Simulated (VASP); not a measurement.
# MnF2: cell size against the level of theory, part 2 of 3

Aim: relax MnF2 at several levels and hold each cell against experiment. The start is a cell from a database of measured crystal structures.

VASP 6.6.1, plane waves and PAW; the level of theory is named at each step.

Still holding for the runs below: The magnetic state follows from one typed start and may not be the lowest. Experiment finds antiferromagnetic order in this phase (below 68 K, arxiv:0910.3137), so this ferromagnetic run describes another state.

So far. Step 2 (Relaxation with PBE): It ends with a largest force of 0.008 eV/Å and a pressure of 0.11 GPa. The volume lies +5.1 % from that of the database's start. The conventional cell has a = 4.947 and c = 3.340 Å.

## 3. Relaxation with LDA

This step: LDA, spin-polarised from a ferromagnetic start; plane waves and PAW (Mn_pv, F) (VASP 6.6.1).

LDA, the lowest rung, knows the local density alone.

File INCAR:

```
SYSTEM = MnF2
PREC = Accurate
ENCUT = 560
EDIFF = 1E-06
NELM = 100
ISMEAR = -1
SIGMA = 0.05
LREAL = .FALSE.
ALGO = Normal
GGA = CA
NBANDS = 41
ISPIN = 2
MAGMOM = 4 4 0 0 0 0
LASPH = .TRUE.
LMAXMIX = 4
LORBIT = 11
LWAVE = .FALSE.
LCHARG = .FALSE.
KPAR = 2
IBRION = 2
NSW = 60
ISIF = 3
EDIFFG = -0.01
```

File POSCAR:

```
MnF2
1.0
    4.8509000000      0.0000000000      0.0000000000
    0.0000000000      4.8509000000      0.0000000000
    0.0000000000      0.0000000000      3.3043000000
Mn F
2 4
Direct
    0.0000000000      0.0000000000      0.0000000000
    0.5000000000      0.5000000000      0.5000000000
    0.3046000000      0.3046000000      0.0000000000
    0.1954000000      0.8046000000      0.5000000000
    0.6954000000      0.6954000000      0.0000000000
    0.8046000000      0.1954000000      0.5000000000
```

File KPOINTS:

```
Automatic mesh
0
Gamma
6 6 8
0 0 0
```

Potentials, in the order of the species: Mn_pv and F (PBE family, release 64).

Command:

```sh
mpirun -np 2 vasp_std
```

Output:

```text
[banner, memory and clock lines left out]
running    2 mpi-ranks, on    1 nodes
 distrk:  each k-point on    1 cores,    2 groups
 distr:  one band on    1 cores,    1 groups

 POSCAR found type information on POSCAR MnF
 POSCAR found :  2 types and       6 ions
|                                                                             |
|               ----> ADVICE to this user running VASP <----                  |
|                                                                             |
|     You enforced a specific xc type in the INCAR file but a different       |
|     [... a line on the potential file left out ...]
|     I HOPE YOU KNOW WHAT YOU ARE DOING!                                     |
|                                                                             |

 LDA part: xc-table for (Slater(with rela. corr.)+CA(PZ))
 , standard interpolation
 POSCAR, INCAR and KPOINTS ok, starting setup
 FFT: planning ... GRIDC
 FFT: planning ... GRID_SOFT
 FFT: planning ... GRID
 WAVECAR not read
 entering main loop
       N       E                     dE             d eps       ncg     rms          rms(c)
DAV:   1     0.691835754867E+03    0.69184E+03   -0.30810E+04  8248   0.157E+03
DAV:   2     0.191398623633E+02   -0.67270E+03   -0.62705E+03  8502   0.465E+02
DAV:   3    -0.439782494597E+02   -0.63118E+02   -0.62097E+02  9458   0.154E+02
DAV:   4    -0.450559696434E+02   -0.10777E+01   -0.10756E+01  8670   0.216E+01
DAV:   5    -0.450675254039E+02   -0.11556E-01   -0.11555E-01  9351   0.227E+00    0.208E+01
DAV:   6    -0.419612614486E+02    0.31063E+01   -0.14513E+01  9669   0.314E+01    0.175E+01
DAV:   7    -0.419162899653E+02    0.44971E-01   -0.12665E+00  8408   0.951E+00    0.116E+01
DAV:   8    -0.418676080362E+02    0.48682E-01   -0.14952E-01  9272   0.283E+00    0.598E+00
DAV:   9    -0.418578887179E+02    0.97193E-02   -0.23989E-02  9040   0.156E+00    0.776E-01
DAV:  10    -0.418587754374E+02   -0.88672E-03   -0.62306E-03  9021   0.483E-01    0.153E-01
DAV:  11    -0.418588913224E+02   -0.11589E-03   -0.29033E-04  8588   0.110E-01    0.849E-02
DAV:  12    -0.418589313487E+02   -0.40026E-04   -0.13850E-05  8787   0.251E-02    0.288E-02
DAV:  13    -0.418589413946E+02   -0.10046E-04   -0.31031E-06  7688   0.107E-02    0.155E-02
DAV:  14    -0.418589416771E+02   -0.28256E-06   -0.63936E-07  4962   0.562E-03
   1 F= -.41858942E+02 E0= -.41858940E+02  d E =-.418589E+02  mag=    10.0000
 curvature:   0.00 expect dE= 0.000E+00 dE for cont linesearch  0.000E+00
 trial: gam= 0.00000 g(F)=  0.710E-03 g(S)=  0.122E+00 ort = 0.000E+00 (trialstep = 0.100E+01)
 search vector abs. value=  0.123E+00
 bond charge predicted
       N       E                     dE             d eps       ncg     rms          rms(c)
DAV:   1    -0.439602211821E+02   -0.21013E+01   -0.35265E+01  9069   0.480E+01    0.125E+01
DAV:   2    -0.419335720451E+02    0.20266E+01   -0.52438E+00  8960   0.165E+01    0.790E+00
DAV:   3    -0.419438246120E+02   -0.10253E-01   -0.32403E-01  8636   0.434E+00    0.268E+00
DAV:   4    -0.419188698184E+02    0.24955E-01   -0.14399E-02  8586   0.746E-01    0.157E+00
DAV:   5    -0.419071522115E+02    0.11718E-01   -0.71442E-03  8631   0.619E-01    0.420E-01
DAV:   6    -0.419075002799E+02   -0.34807E-03   -0.71447E-04  9139   0.242E-01    0.597E-02
DAV:   7    -0.419075178013E+02   -0.17521E-04   -0.68145E-05  8831   0.504E-02    0.320E-02
DAV:   8    -0.419075226870E+02   -0.48857E-05   -0.32488E-06  8850   0.155E-02    0.113E-02
DAV:   9    -0.419075235777E+02   -0.89070E-06   -0.67507E-07  5484   0.605E-03
   2 F= -.41907524E+02 E0= -.41907521E+02  d E =-.485819E-01  mag=    10.0000
[...]
3 F= -.41910429E+02 E0= -.41910427E+02  d E =-.514876E-01  mag=    10.0000
[...]
4 F= -.41910413E+02 E0= -.41910411E+02  d E =-.514714E-01  mag=    10.0000
[...]
5 F= -.41910482E+02 E0= -.41910479E+02  d E =-.687033E-04  mag=    10.0000
[...]
6 F= -.41910529E+02 E0= -.41910527E+02  d E =-.116428E-03  mag=    10.0000
 curvature:  -1.97 expect dE=-0.995E-04 dE for cont linesearch -0.123E-04
 ZBRENT: interpolating
 opt :   3.0948  next Energy=   -41.910538 (dE=-0.125E-03)
 bond charge predicted
       N       E                     dE             d eps       ncg     rms          rms(c)
DAV:   1    -0.419106554162E+02   -0.12593E-03   -0.87663E-03  8383   0.596E-01    0.968E-02
DAV:   2    -0.419105595003E+02    0.95916E-04   -0.24688E-04  8904   0.118E-01    0.605E-02
DAV:   3    -0.419105319294E+02    0.27571E-04   -0.21909E-05  9330   0.359E-02    0.317E-02
DAV:   4    -0.419105221904E+02    0.97390E-05   -0.89504E-06  9838   0.205E-02    0.103E-02
DAV:   5    -0.419105216573E+02    0.53303E-06   -0.17843E-06  5870   0.934E-03
   7 F= -.41910522E+02 E0= -.41910519E+02  d E =-.108623E-03  mag=    10.0000
 curvature:  -1.36 expect dE=-0.521E-04 dE for cont linesearch -0.144E-05
 trial: gam= 0.08989 g(F)=  0.979E-05 g(S)=  0.286E-04 ort =-0.939E-05 (trialstep = 0.139E+01)
 search vector abs. value=  0.374E-04
 reached required accuracy - stopping structural energy minimisation
```

The job ended after 8.5 min (2 MPI ranks of Intel Xeon Platinum 8259CL at 2.50GHz (Skylake/Cascade Lake), shared host; peak memory 0.68 GiB).

Parts of OUTCAR (step 3):

```text
 Found     50 irreducible k-points:

   NELECT =      54.0000    total number of electrons

 E-fermi :   4.2757

 spin component 1
 k-point     1 :       0.0000    0.0000    0.0000
  band No.  band energies     occupation
    ...
     28       2.0520      1.00000
     29       2.2341      1.00000
     30       3.2763      1.00000
     31       3.2763      1.00000
     32       3.9100      0.99933
     33       4.6065      0.00134
     34       9.8656      0.00000
     35       9.8656      0.00000
     36      11.7323      0.00000
     37      12.8401      0.00000
    ...

 k-point     2 :       0.1667    0.0000    0.0000
  band No.  band energies     occupation
    ...
     28       2.1590      1.00000
     29       2.1909      1.00000
     30       3.2385      1.00000
     31       3.2461      1.00000
     32       3.8045      0.99992
     33       4.9567      0.00000
     34       9.3224      0.00000
     35      10.0624      0.00000
     36      11.8583      0.00000
     37      13.2209      0.00000
    ...

 k-point     3 :       0.3333    0.0000    0.0000
  band No.  band energies     occupation
    ...
     28       2.0151      1.00000
     29       2.5442      1.00000
     30       3.1628      1.00000
     31       3.1774      1.00000
     32       3.4936      1.00000
     33       5.8562      0.00000
     34       8.2392      0.00000
     35      10.6007      0.00000
     36      11.7667      0.00000
     37      13.5533      0.00000
    ...

 k-point     4 :       0.5000    0.0000    0.0000
  band No.  band energies     occupation
    ...
     28       1.8041      1.00000
     29       3.0371      1.00000
     30       3.0371      1.00000
     31       3.1315      1.00000
     32       3.1315      1.00000
     33       7.0221      0.00000
     34       7.0221      0.00000
     35      11.2879      0.00000
     36      11.2879      0.00000
     37      13.3763      0.00000
    ...

  Total       -0.0290997     -0.0290997     -0.0431418     -0.0000000      0.0000000      0.0000000
  in kB       -0.6266717     -0.6266717     -0.9290737     -0.0000000      0.0000000      0.0000000
  external PRESSURE =      -0.7274724 kB  Pullay stress =       0.0000000 kB

  energy-cutoff  :      560.00
  volume of cell :       74.40
      direct lattice vectors                 reciprocal lattice vectors
     4.781161631 -0.000000000  0.000000000     0.209154192  0.000000000  0.000000000
    -0.000000000  4.781161631  0.000000000     0.000000000  0.209154192  0.000000000
     0.000000000  0.000000000  3.254556026     0.000000000  0.000000000  0.307261572

 POSITION                                       TOTAL-FORCE (eV/Angst)
 -----------------------------------------------------------------------------------
      0.00000      0.00000      0.00000        -0.000000     -0.000000      0.000000
      2.39058      2.39058      1.62728        -0.000000     -0.000000      0.000000
      1.45728      1.45728      0.00000         0.005035      0.005035     -0.000000
      0.93330      3.84786      1.62728        -0.005035      0.005035      0.000000
      3.32388      3.32388      0.00000        -0.005035     -0.005035      0.000000
      3.84786      0.93330      1.62728         0.005035     -0.005035      0.000000
 -----------------------------------------------------------------------------------
    total drift:                                0.000000      0.000000     -0.000000

  FREE ENERGIE OF THE ION-ELECTRON SYSTEM (eV)
  ---------------------------------------------------
  free  energy   TOTEN  =       -41.9105216573 eV

  energy  without entropy=      -41.9105169059  energy(sigma->0) =      -41.91051928

 total charge
# of ion       s       p       d       tot
------------------------------------------
    1        0.183   6.174   4.986  11.344
    2        0.183   6.174   4.986  11.344
    3        1.722   4.348   0.000   6.070
    4        1.722   4.348   0.000   6.070
    5        1.722   4.348   0.000   6.070
    6        1.722   4.348   0.000   6.070
--------------------------------------------------
tot          7.255  29.740   9.972  46.967

 magnetization (x)
# of ion       s       p       d       tot
------------------------------------------
    1        0.021   0.019   4.503   4.544
    2        0.021   0.019   4.503   4.544
    3        0.010   0.095   0.000   0.105
    4        0.010   0.095   0.000   0.105
    5        0.010   0.095   0.000   0.105
    6        0.010   0.095   0.000   0.105
--------------------------------------------------
tot          0.080   0.419   9.007   9.507

[... 9 parts as in an earlier step ...]

[... 9 further parts left out ...]
```

CONTCAR:

```
MnF2
   1.00000000000000
     4.7811616305221198   -0.0000000000000000    0.0000000000000000
    -0.0000000000000000    4.7811616305221198    0.0000000000000000
     0.0000000000000000    0.0000000000000000    3.2545560259695274
  Mn              F
     2     4
Direct
     0.0000000000000000    0.0000000000000000    0.0000000000000000
     0.5000000000000000    0.5000000000000000    0.5000000000000000
     0.3047959656943703    0.3047959656943703    0.0000000000000000
     0.1952040343056296    0.8047959656943704    0.5000000000000000
     0.6952040343056296    0.6952040343056296    0.0000000000000000
     0.8047959656943704    0.1952040343056296    0.5000000000000000
```

The PAW data sets were made with PBE, though LDA sets exist; this is a small mismatch.

Relaxation path:

```csv
step,energy less that of the first step (eV),largest force (eV/Å),pressure (GPa),volume (Å³)
1,0.0000,0.0606,-4.60,77.75
2,-0.0486,0.0255,1.19,73.64
3,-0.0515,0.0069,0.04,74.39
4,-0.0515,0.0054,-0.11,74.45
5,-0.0515,0.0014,-0.12,74.44
6,-0.0516,0.0104,-0.07,74.38
7,-0.0516,0.0071,-0.07,74.40
```

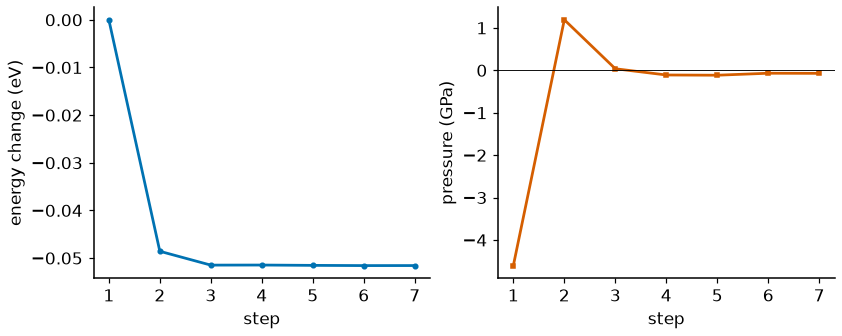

Energy and pressure along the relaxation.

```
conventional cell, symmetrised  before  after  change
                         a (Å)   4.851  4.781  -1.4 %
                         b (Å)   4.851  4.781  -1.4 %
                         c (Å)   3.304  3.255  -1.5 %
              volume (Å³/atom)   12.96  12.40  -4.3 %
```

The relaxed structure:

```
Mn F
1.0
     4.78116    0.00000    0.00000
     0.00000    4.78116    0.00000
     0.00000    0.00000    3.25456
Mn F
2 4
Cartesian
  0.0000 0.0000 0.0000
  2.3906 2.3906 1.6273
  1.4573 1.4573 0.0000
  0.9333 3.8479 1.6273
  3.3239 3.3239 0.0000
  3.8479 0.9333 1.6273
```

This step gave:

- free energy (TOTEN): -41.91 eV
- Fermi energy: 4.276 eV
- pressure: -0.07275 GPa
- gap on the k-mesh: 0.6965 eV
- least direct gap on the k-mesh: 0.6965 eV

Spin moment in the PAW sphere by atom:

| atom | spin moment in the PAW sphere (μB) |
| --- | --- |
| Mn1 | 4.54 |
| Mn2 | 4.54 |
| F3 | 0.10 |
| F4 | 0.10 |
| F5 | 0.10 |
| F6 | 0.10 |

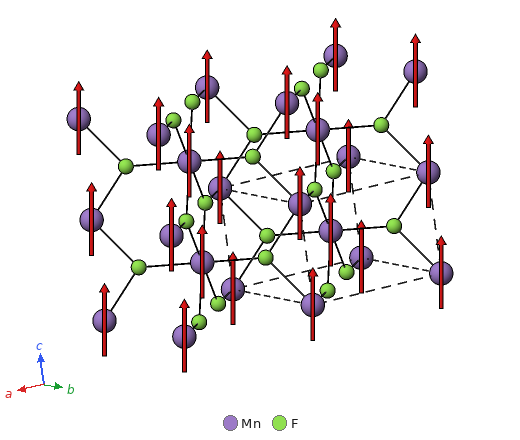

Spin moment in the PAW sphere as arrows, the longest 4.54 μB. Up and down stand for the sign. Arrows give size and sign along the axis of quantisation, drawn up and down the page. 2×1×2 cells are drawn. Some periodic images of atoms are drawn too.

It ends at 12.40 Å³/atom, -4.3 % from the start, with -0.07 GPa left. The conventional cell has a = 4.781 and c = 3.255 Å.

## 4. Relaxation with r2SCAN

This step: r2SCAN, spin-polarised from a ferromagnetic start; plane waves and PAW (Mn_pv, F) (VASP 6.6.1).

r2SCAN adds the kinetic-energy density, costs more than a GGA and is run with LASPH.

INCAR, as its differences from that of step 3:

```diff
@@ -9,3 +9,4 @@
 ALGO = Normal
-GGA = CA
+METAGGA = R2SCAN
+LASPH = .TRUE.
 NBANDS = 41
@@ -13,3 +14,2 @@
 MAGMOM = 4 4 0 0 0 0
-LASPH = .TRUE.
 LMAXMIX = 4
```

POSCAR is that of step 3.

KPOINTS is that of step 3.

Command:

```sh
mpirun -np 2 vasp_std
```

Output:

```text
[banner, memory and clock lines left out]
running    2 mpi-ranks, on    1 nodes
[...]
[... a notice as in an earlier step ...]

 LDA part: xc-table for (None), standard interpolation
 POSCAR, INCAR and KPOINTS ok, starting setup
[...]
entering main loop
       N       E                     dE             d eps       ncg     rms          rms(c)
DAV:   1     0.694495641837E+03    0.69450E+03   -0.31366E+04  8256   0.160E+03
DAV:   2    -0.939255175001E+01   -0.70389E+03   -0.65497E+03  8527   0.481E+02
DAV:   3    -0.748318550662E+02   -0.65439E+02   -0.64515E+02  9413   0.159E+02
DAV:   4    -0.759329126792E+02   -0.11011E+01   -0.10989E+01  8741   0.221E+01
[...]
DAV:  14    -0.593725646598E+02   -0.18791E-04   -0.15707E-05  9097   0.283E-02    0.244E-02
DAV:  15    -0.593725716212E+02   -0.69614E-05   -0.11475E-05  7986   0.179E-02    0.328E-03
DAV:  16    -0.593725721706E+02   -0.54944E-06   -0.44881E-07  5161   0.435E-03
   1 F= -.59372572E+02 E0= -.59372572E+02  d E =-.593726E+02  mag=    10.0000
[... from here on, the cycles between the ionic steps are left out ...]
   2 F= -.59375658E+02 E0= -.59375658E+02  d E =-.308554E-02  mag=    10.0000
   3 F= -.59375880E+02 E0= -.59375880E+02  d E =-.330802E-02  mag=    10.0000
   4 F= -.59375874E+02 E0= -.59375874E+02  d E =-.330186E-02  mag=    10.0000
   5 F= -.59375960E+02 E0= -.59375960E+02  d E =-.859780E-04  mag=    10.0000
   6 F= -.59376004E+02 E0= -.59376004E+02  d E =-.129819E-03  mag=    10.0000
[...]
reached required accuracy - stopping structural energy minimisation
```

Wall time 32 min (2 MPI ranks); peak memory 0.83 GiB; 57 min of CPU time.

Parts of OUTCAR (step 4):

```text
  Total        0.0029536      0.0029536      0.0078236      0.0000000      0.0000000      0.0000000
  in kB        0.0601236      0.0601236      0.1592595      0.0000000      0.0000000      0.0000000
  external PRESSURE =       0.0931689 kB  Pullay stress =       0.0000000 kB

 POSITION                                       TOTAL-FORCE (eV/Angst)
 -----------------------------------------------------------------------------------
      0.00000      0.00000      3.31409        -0.000000      0.000000      0.000000
      2.43666      2.43666      1.65704        -0.000000      0.000000      0.000000
      1.48650      1.48650      0.00000        -0.000597     -0.000597      0.000000
      0.95016      3.92316      1.65704         0.000597     -0.000597      0.000000
      3.38682      3.38682      3.31409         0.000597      0.000597     -0.000000
      3.92316      0.95016      1.65704        -0.000597      0.000597      0.000000
 -----------------------------------------------------------------------------------
    total drift:                                0.000000     -0.000000     -0.000000

  FREE ENERGIE OF THE ION-ELECTRON SYSTEM (eV)
  ---------------------------------------------------
  free  energy   TOTEN  =       -59.3760038526 eV

  energy  without entropy=      -59.3760038524  energy(sigma->0) =      -59.37600385

 magnetization (x)
# of ion       s       p       d       tot
------------------------------------------
    1        0.021   0.019   4.596   4.636
    2        0.021   0.019   4.596   4.636
    3        0.009   0.070   0.000   0.079
    4        0.009   0.070   0.000   0.079
    5        0.009   0.070   0.000   0.079
    6        0.009   0.070   0.000   0.079
--------------------------------------------------
tot          0.077   0.318   9.193   9.588

[... 2 parts as in an earlier step ...]

[... 2 further parts left out ...]
[key lines of the parts left out:]
E-fermi :   3.6921
```

The PAW data sets were made with PBE, which is usual practice but a small mismatch for other functionals.

The steps of the relaxation:

| step | energy less that of the first step (eV) | largest force (eV/Å) | pressure (GPa) | volume (Å³) |
| --- | --- | --- | --- | --- |
| 1 | 0.0000 | 0.0131 | 1.24 | 77.75 |
| 2 | -0.0031 | 0.0234 | -0.27 | 78.89 |
| 3 | -0.0033 | 0.0212 | 0.03 | 78.65 |
| 4 | -0.0033 | 0.0215 | -0.01 | 78.68 |
| 5 | -0.0034 | 0.0124 | 0.01 | 78.69 |
| 6 | -0.0034 | 0.0008 | 0.01 | 78.71 |

| conventional cell, symmetrised | before | after | change |
| --- | --- | --- | --- |
| a (Å) | 4.851 | 4.873 | +0.5 % |
| b (Å) | 4.851 | 4.873 | +0.5 % |
| c (Å) | 3.304 | 3.314 | +0.3 % |
| volume (Å³/atom) | 12.96 | 13.12 | +1.2 % |

Final coordinates:

```
Mn F
1.0
     4.87332    0.00000    0.00000
     0.00000    4.87332    0.00000
     0.00000    0.00000    3.31409
Mn F
2 4
Direct
  0.00000 0.00000 0.00000
  0.50000 0.50000 0.50000
  0.30503 0.30503 0.00000
  0.19497 0.80503 0.50000
  0.69497 0.69497 0.00000
  0.80503 0.19497 0.50000
```

Spin moment in the PAW sphere by atom:

| atom | spin moment in the PAW sphere (μB) |
| --- | --- |
| Mn1 | 4.64 |
| Mn2 | 4.64 |
| F3 | 0.08 |
| F4 | 0.08 |
| F5 | 0.08 |
| F6 | 0.08 |

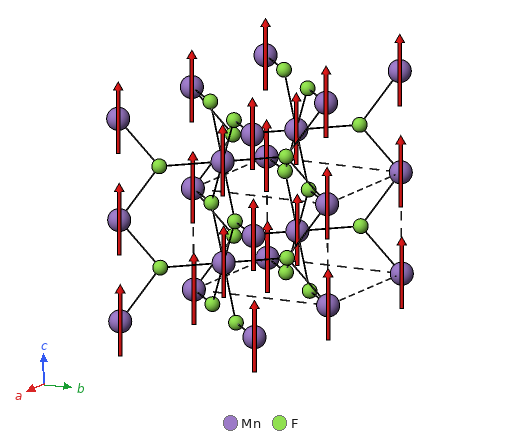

Spin moment in the PAW sphere as arrows, the longest 4.64 μB. Up and down stand for the sign. Arrows give size and sign along the axis of quantisation, drawn up and down the page. 2×1×2 cells are drawn. Some periodic images of atoms are drawn too.

It ends at 13.12 Å³/atom, +1.2 % from the start, with 0.01 GPa left. The conventional cell has a = 4.873 and c = 3.314 Å.

[end of part 2 of 3]

[Lines on the potential files, build, host, timing and source positions are cut from VASP's logs without a mark.]

[Logs are printed without paths, hosts, clocks, repeated set-up lines and the standing remarks that a program may print on its own settings, such as how far it seeks lower states.]

[Hosts, paths, dates, database ids (printed as entryN), source tags and the programs' standing remarks are cut or masked in the printed files.]

[A measured line is paired with the nearest computed mode of its activity, which favours agreement.]

[In band tables of VASP the shares of atoms and orbitals are scaled to a sum of 1 inside the atoms' spheres.]
